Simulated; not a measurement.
# KMnF3: paramagnetic NMR shifts

Aim: the shifts that the unpaired electrons of Mn give to the NMR lines of 19F and 39K in KMnF3 at 320 K.

Main program and level: unnamed code; DFT, PBEsol+U, plane-wave PAW, default files (PAW set soft_2), collinear spin, scalar-relativistic.

### 1. The starting structure

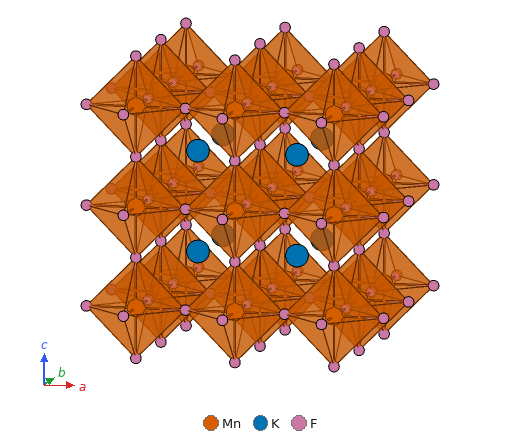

Start, viewed slightly off an axis; manganese orange, potassium blue, fluorine pink. 1×2×2 cells are drawn. Some periodic images of atoms are drawn too.

As a file:

```cif
data_structure
_symmetry_space_group_name_H-M 'P 1'
_symmetry_Int_Tables_number 1
_cell_length_a 8.3786
_cell_length_b 4.1893
_cell_length_c 4.1893
_cell_angle_alpha 90.000
_cell_angle_beta 90.000
_cell_angle_gamma 90.000
_cell_volume 147.05
loop_
_atom_site_label
_atom_site_type_symbol
_atom_site_fract_x
_atom_site_fract_y
_atom_site_fract_z
_atom_site_occupancy
Mn1 Mn 0.00000 0.00000 0.00000 1
Mn2 Mn 0.50000 0.00000 0.00000 1
K3 K 0.25000 0.50000 0.50000 1
K4 K 0.75000 0.50000 0.50000 1
F5 F 0.00000 0.00000 0.50000 1
F6 F 0.50000 0.00000 0.50000 1
F7 F 0.00000 0.50000 0.00000 1
F8 F 0.50000 0.50000 0.00000 1
F9 F 0.25000 0.00000 0.00000 1
F10 F 0.75000 0.00000 0.00000 1
```

The cell is an entry of the Crystallography Open Database; it need not be the form that is stable at ambient conditions. The run's cell holds 10 atoms, a multiple of the primitive cell, so that one ion can be reversed against another. The atoms were relaxed beforehand at this level of theory at fixed cell, with all moments parallel.

### 2. All moments parallel

The hyperfine field is read from the state with all Mn moments parallel, which stands for the saturated paramagnet. A Hubbard U holds the open shell closer to the ion than the plain functional does, which changes how much spin reaches the ligands.

Input file input.yaml:

```yaml
crystal:
  lattice:
    - [8.3786, 0.0, 0.0]
    - [0.0, 4.1893, 0.0]
    - [0.0, 0.0, 4.1893]
  atoms:
    - { symbol: Mn, position: [0.0, 0.0, 0.0], spin: 5.0 }
    - { symbol: Mn, position: [0.5, 0.0, 0.0], spin: 5.0 }
    - { symbol: K, position: [0.25, 0.5, 0.5] }
    - { symbol: K, position: [0.75, 0.5, 0.5] }
    - { symbol: F, position: [0.0, 0.0, 0.5] }
    - { symbol: F, position: [0.5, 0.0, 0.5] }
    - { symbol: F, position: [0.0, 0.5, 0.0] }
    - { symbol: F, position: [0.5, 0.5, 0.0] }
    - { symbol: F, position: [0.25, 0.0, 0.0] }
    - { symbol: F, position: [0.75, 0.0, 0.0] }
magnetization:
  spin_polarized: true
kpoints:
  mp_grid: { grid: [3, 5, 5] }
scf:
  lower_state_search: "off"
  occupations: { method: fermi_dirac, width: 0.02 }
hamiltonian:
  xc: pbesol
  hubbard: [{ species: Mn, l: d, u_eff: 3.9 }]
output:
  efg:
    contact_densities: true
    quadrupole_moments_barn: { Mn: 0.33, K: 0.0603 }
  forces: false
  write_density: true
  write_potential: true
  elf: true
  volumetric_format: npy
```

Run with:

```
$ dft run input.yaml --threads 4 --pin off --max-ram 8192MiB --backend cpu --events-out ev --progress --plain --runs-dir out
```

Numbers of over 12 decimals in the logs are rounded to 6 here.

Output:

```text
[a pick of lines, long numbers rounded; other set-up, energy and force rows are left out]
Functional definition: PBEsol
Crystal: 10 atoms, lattice volume = 147.046 Å³
Basis set: ecut = 420 eV, 2841 PW (Γ)
Symmetry: 32 space group operations
Magnetic group: BNS 221.92 (UNI 1594), of the structure as read, at distance tolerance 5.3e-5 Å
k-points: 12 of 75
Functional: x = pbesol(κ = 0.804, μ = 0.123457), c = pbesol(β = 0.046)
SCF iter   1: F=—  HF=-15606.555979 eV  |F-HF|=—  |Δ(HF+E_count)|=         —  Δρ=3.66e-1 (↑1.52e-1 ↓3.66e-1)  dr2=3.68e2  dr2_m=1.98e1  M=6.114 μB ∫|m|=6.114 μB  β_m=0.30  ethr=3.10e-3  ⟨swp⟩=8.5  Hψ=5979  notcnv=0  defer=6
preconditioner: auto → Kerker (q_TF=auto, 2.514 Å⁻¹)  [metal: Δε(μ)=0.012 eV  Ē_g=13.054 eV  σ=0.020 eV  W_gap=0.15  n_scr=38 (ndim 8)  ℏωp=25.6 eV  f_vac=0.013  D(μ)=21.22/eV (n_scr^D=344)]
SCF iter   2: F=—  HF=-15580.720118 eV  |F-HF|=—  |Δ(HF+E_count)|=    2.58e1  Δρ=4.49e-2 (↑4.36e-2 ↓4.49e-2)  dr2=5.93e0  dr2_m=1.08e-1  M=10.000 μB ∫|m|=10.005 μB  β_m=0.30  ethr=3.10e-3  ⟨swp⟩=5.0  Hψ=4440  notcnv=0  defer=130
preconditioner: auto → Resta (q_TF=auto, 2.514 Å⁻¹)  ε∞=3.8  [insulator: Δε(μ)=1.752 eV  Ē_g=15.438 eV  σ=0.020 eV  W_gap=1.00  n_scr=38 (ndim 8)  ℏωp=25.6 eV  f_vac=0.009  D(μ)=0.00/eV (n_scr^D=0)  ε∞_Penn≈3.8]
SCF iter   3: F=—  HF=-15579.398863 eV  |F-HF|=—  |Δ(HF+E_count)|=    1.32e0  Δρ=2.68e-2 (↑2.23e-2 ↓2.68e-2)  dr2=2.13e0  dr2_m=8.66e-2  M=10.000 μB ∫|m|=10.006 μB  β_m=0.30  ethr=3.10e-3  ⟨swp⟩=3.2  Hψ=3013  notcnv=0  defer=142
SCF iter   4: F=—  HF=-15579.208426 eV  |F-HF|=—  |Δ(HF+E_count)|=   1.90e-1  Δρ=1.65e-2 (↑1.32e-2 ↓1.65e-2)  dr2=9.23e-1  dr2_m=7.15e-2  M=10.000 μB ∫|m|=10.007 μB  β_m=0.51  ethr=2.36e-3  ⟨swp⟩=2.9  Hψ=2247  notcnv=0  defer=146
SCF iter   5: F=—  HF=-15579.372095 eV  |F-HF|=—  |Δ(HF+E_count)|=   1.64e-1  Δρ=6.00e-3 (↑4.45e-3 ↓6.00e-3)  dr2=1.38e-1  dr2_m=6.78e-3  M=10.000 μB ∫|m|=10.006 μB  β_m=0.64  ethr=1.03e-3  ⟨swp⟩=3.4  Hψ=2833  notcnv=0  defer=143
SCF iter   6: F=—  HF=-15579.415733 eV  |F-HF|=—  |Δ(HF+E_count)|=   4.36e-2  Δρ=2.04e-3 (↑2.04e-3 ↓1.65e-3)  dr2=1.44e-2  dr2_m=2.41e-4  M=10.000 μB ∫|m|=10.006 μB  β_m=0.75  ethr=1.54e-4  ⟨swp⟩=3.5  Hψ=2823  notcnv=0  defer=143
SCF iter   7: F=—  HF=-15579.416832 eV  |F-HF|=—  |Δ(HF+E_count)|=   1.10e-3  Δρ=9.42e-4 (↑9.42e-4 ↓9.02e-4)  dr2=3.16e-3  dr2_m=6.87e-5  M=10.000 μB ∫|m|=10.006 μB  β_m=0.70  ethr=1.60e-5  ⟨swp⟩=3.5  Hψ=2393  notcnv=0  defer=143
SCF iter   8: F=—  HF=-15579.416718 eV  |F-HF|=—  |Δ(HF+E_count)|=   1.14e-4  Δρ=2.32e-4 (↑2.32e-4 ↓2.00e-4)  dr2=2.50e-4  dr2_m=1.66e-6  M=10.000 μB ∫|m|=10.005 μB  β_m=0.85  ethr=3.51e-6  ⟨swp⟩=2.5  Hψ=2377  notcnv=0  defer=142
SCF iter   9: F=—  HF=-15579.416963 eV  |F-HF|=—  |Δ(HF+E_count)|=   2.45e-4  Δρ=3.31e-5 (↑2.89e-5 ↓3.31e-5)  dr2=2.94e-6  dr2_m=4.89e-7  M=10.000 μB ∫|m|=10.005 μB  β_m=0.92  ethr=2.77e-7  ⟨swp⟩=2.2  Hψ=2309  notcnv=0  defer=142
SCF iter  10: F=—  HF=-15579.416983 eV  |F-HF|=—  |Δ(HF+E_count)|=   2.05e-5  Δρ=1.91e-5 (↑1.91e-5 ↓9.91e-6)  dr2=5.53e-7  dr2_m=7.00e-8  M=10.000 μB ∫|m|=10.005 μB  β_m=0.96  ethr=3.27e-9  ⟨swp⟩=2.0  Hψ=2596  notcnv=0  defer=142
SCF iter  11: F=—  HF=-15579.416984 eV  |F-HF|=—  |Δ(HF+E_count)|=   1.94e-7  Δρ=1.06e-5 (↑1.06e-5 ↓1.04e-5)  dr2=3.63e-7  dr2_m=1.22e-9  M=10.000 μB ∫|m|=10.005 μB  β_m=0.75  ethr=6.15e-10  ⟨swp⟩=2.0  Hψ=2240  notcnv=0  defer=142
SCF iter  12: F=-15579.416984 eV  HF=-15579.416984 eV  |F-HF|=4.43e-9  |Δ(HF+E_count)|=   8.08e-8  Δρ=1.65e-6 (↑1.65e-6 ↓9.39e-7)  dr2=5.15e-9  dr2_m=5.61e-10  M=10.000 μB ∫|m|=10.005 μB  ethr=1.11e-10  ⟨swp⟩=10.4  Hψ=6206  notcnv=0
SCF 1 converged in 12 iterations: F = -15579.416984 eV  dr2 = 5.15e-9
SCF converged after 12 iterations
Magnetization: 10.0000 μB (50.0000 up, 40.0000 down)
Absolute magnetization: 10.0051 μB (∫|ρ↑−ρ↓|, with the PAW one-centre terms)
Per-site moments (μB) at R_I (Å): [(4.204787, 0.864043), (4.204787, 0.864043), (0.000694265, 1.221942), (0.000694265, 1.221942), (0.054070, 0.864043), (0.054070, 0.864043), (0.054070, 0.864043), (0.054070, 0.864043), (0.054072, 0.864043), (0.054072, 0.864043)]
Free energy (F): -15579.416984 eV
Fermi energy:    7.219885 eV
--- PAW observables at the nuclei: V_zz in 10²¹ V/m², potentials from the cell's mean, atoms counted from 1 ---
  atom   1  Mn V_zz =    -0.000131   η = 0.0000   by run symmetry: allowed   C_q = -0.0010 MHz
            electrostatic potential = -3025.887733 V   contact ρ = 87570.882453 e/Å³   contact ρ_s (e/Å³): all electrons -4.522883, valence +5.560707
  atom   2  Mn V_zz =    -0.000131   η = 0.0000   by run symmetry: allowed   C_q = -0.0010 MHz
            electrostatic potential = -3025.887733 V   contact ρ = 87570.882453 e/Å³   contact ρ_s (e/Å³): all electrons -4.522883, valence +5.560707
  atom   3  K  V_zz =    +0.000110   η = 0.0000   by run symmetry: allowed   C_q = +0.0002 MHz
            electrostatic potential = -2065.253040 V   contact ρ = 34664.754895 e/Å³   contact ρ_s (e/Å³): all electrons -0.014593, valence -0.013777
  atom   4  K  V_zz =    +0.000110   η = 0.0000   by run symmetry: allowed   C_q = +0.0002 MHz
            electrostatic potential = -2065.253040 V   contact ρ = 34664.754895 e/Å³   contact ρ_s (e/Å³): all electrons -0.014593, valence -0.013777
  atom   5  F  V_zz =    +6.213891   η = 0.0001   by run symmetry: allowed
            electrostatic potential = -736.628694 V   contact ρ = 3109.138829 e/Å³   contact ρ_s (e/Å³): all electrons +0.908046, valence +1.051188
  atom   6  F  V_zz =    +6.213891   η = 0.0001   by run symmetry: allowed
            electrostatic potential = -736.628694 V   contact ρ = 3109.138829 e/Å³   contact ρ_s (e/Å³): all electrons +0.908046, valence +1.051188
  atom   7  F  V_zz =    +6.213891   η = 0.0001   by run symmetry: allowed
            electrostatic potential = -736.628694 V   contact ρ = 3109.138829 e/Å³   contact ρ_s (e/Å³): all electrons +0.908046, valence +1.051188
  atom   8  F  V_zz =    +6.213891   η = 0.0001   by run symmetry: allowed
            electrostatic potential = -736.628694 V   contact ρ = 3109.138829 e/Å³   contact ρ_s (e/Å³): all electrons +0.908046, valence +1.051188
  atom   9  F  V_zz =    +6.212972   η = 0.0000   by run symmetry: allowed
            electrostatic potential = -736.628521 V   contact ρ = 3109.138890 e/Å³   contact ρ_s (e/Å³): all electrons +0.908043, valence +1.051189
  atom  10  F  V_zz =    +6.212972   η = 0.0000   by run symmetry: allowed
            electrostatic potential = -736.628521 V   contact ρ = 3109.138890 e/Å³   contact ρ_s (e/Å³): all electrons +0.908043, valence +1.051189
--- Band table (eV; the first three rows and the last of 24) ---
  k-point 0 ↑: bands = ["-74.1871", "-74.1871", "-43.0882", "-43.0857", "-43.0857", "-43.0857", "-43.0857", "-43.0857", "-23.1437", "-23.1310", "-17.1261", "-17.0294", "-16.7557", "-16.7557", "-16.7494", "-16.7387", "-6.7016", "-6.6886", "-6.6886", "-6.6886", "-6.6630", "-6.6630", "-0.9037", "0.3893", "0.3893", "0.3893", "0.5304", "0.5304", "0.9601", "0.9601", "1.3305", "1.8687", "2.0495", "2.0495", "2.0495", "2.0830", "2.0830", "2.2102", "2.2102", "2.2102", "2.4130", "2.4130", "2.4130", "2.4285", "3.1568", "3.1568", "3.1606", "3.5635", "3.5635", "4.6745", "8.4622", "11.4584", "11.6541", "12.4267", "12.4267", "13.2710", "14.5750", "14.5750", "14.7318", "14.7318"]
  k-point 1 ↑: bands = ["-74.1871", "-74.1871", "-43.0882", "-43.0866", "-43.0865", "-43.0857", "-43.0857", "-43.0856", "-23.1393", "-23.1284", "-17.0896", "-16.9801", "-16.7544", "-16.7535", "-16.7483", "-16.7415", "-6.7171", "-6.6932", "-6.6924", "-6.6798", "-6.6798", "-6.6526", "-0.9127", "-0.1084", "-0.0468", "0.3979", "0.4160", "0.4160", "0.5700", "0.9254", "1.5249", "1.5249", "1.5280", "1.6276", "1.7107", "1.8489", "1.9851", "2.1277", "2.1278", "2.1814", "2.4184", "3.0082", "3.0182", "3.0182", "3.1585", "3.5595", "3.6031", "3.6143", "3.9292", "5.1392", "9.1222", "11.7032", "12.0503", "12.6643", "12.7031", "13.5624", "14.3216", "14.6758", "14.6758", "14.6813"]
  k-point 2 ↑: bands = ["-74.1871", "-74.1871", "-43.0882", "-43.0880", "-43.0879", "-43.0857", "-43.0857", "-43.0856", "-23.1322", "-23.1243", "-17.0371", "-16.8967", "-16.7501", "-16.7469", "-16.7459", "-16.7424", "-6.7422", "-6.7387", "-6.7004", "-6.6655", "-6.6655", "-6.6355", "-0.9863", "-0.7977", "-0.7353", "-0.0484", "0.5014", "0.5015", "0.7111", "0.8696", "1.0164", "1.0419", "1.0419", "1.3734", "1.7555", "1.7768", "1.8850", "2.0892", "2.0893", "2.4271", "2.5124", "3.1604", "3.4853", "3.4963", "3.4963", "3.5536", "3.7671", "3.7923", "4.5885", "5.9069", "10.6963", "12.2743", "12.3012", "13.0563", "13.1838", "13.8202", "13.9223", "14.5893", "14.5894", "14.8556"]
  k-point 11 ↓: bands = ["-69.1269", "-69.1269", "-38.1210", "-38.1209", "-38.1209", "-38.1209", "-38.1201", "-38.1177", "-23.1201", "-23.1168", "-16.7307", "-16.6838", "-16.6211", "-16.6159", "-16.6066", "-16.5968", "-6.7734", "-6.7700", "-6.7510", "-6.7421", "-6.7414", "-6.6732", "-0.4576", "-0.2048", "0.9636", "1.0085", "1.0100", "1.0236", "1.0252", "1.0810", "1.2324", "1.2512", "1.4896", "1.4994", "2.2243", "2.2299", "2.4923", "2.5022", "2.5760", "2.5866", "10.9735", "10.9737", "11.1308", "11.1547", "11.2068", "11.2194", "11.4835", "12.1407", "12.3721", "12.4034", "12.6040", "12.6612", "13.1517", "13.1547", "13.4029", "13.6683", "14.1983", "14.7798", "15.1371", "15.1690"]
Occupation matrices written to <dir>
```

Run time: 5.5 s. Hardware: 4 threads of Arm Neoverse V2, shared host; peak memory 0.67 GiB.

The cell holds 10.00 μB on 2 Mn, so S = 2.50. The contact field is B = (2μ₀/3) μB ρ_s, 7.769 T for 1 e/Å³, and A_iso = γB/(2πS) sums over all ions. The valence part leaves out the polarisation of the shells that the files keep in the core (H has none; for Li and Na most or all inner electrons count as valence):

| site | atom | atoms in cell | links to Mn | field (T) | valence part (T) | A_iso (MHz) |
| --- | --- | --- | --- | --- | --- | --- |
| F | 5 | 6 | bonded to 2 Mn at 2.09 Å | 7.05 | 8.17 | 113 |
| K | 3 | 2 | 8 Mn through links of 90° (24) | -0.113 | -0.107 | -0.0902 |

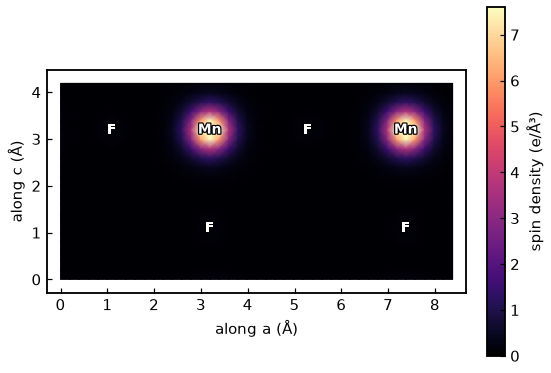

Spin density in the ac plane at fractional y = 0.000, with atoms of Mn and F within 0.2 Å of it. The map starts off the cell's origin, so that atoms lie inside it.

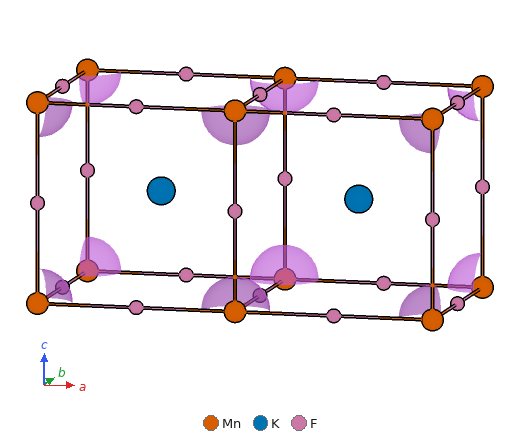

Surface of spin density = 0.66 e/Å³, which holds about 70 % of the integral of its size.

(Continued in part 2 of 2.)

[Logs are printed without paths, hosts, clocks, repeated set-up lines and the standing remarks that a program may print on its own settings, such as how far it seeks lower states.]

[Hosts, paths, dates, database ids (printed as entryN), source tags and the programs' standing remarks are cut or masked in the printed files.]
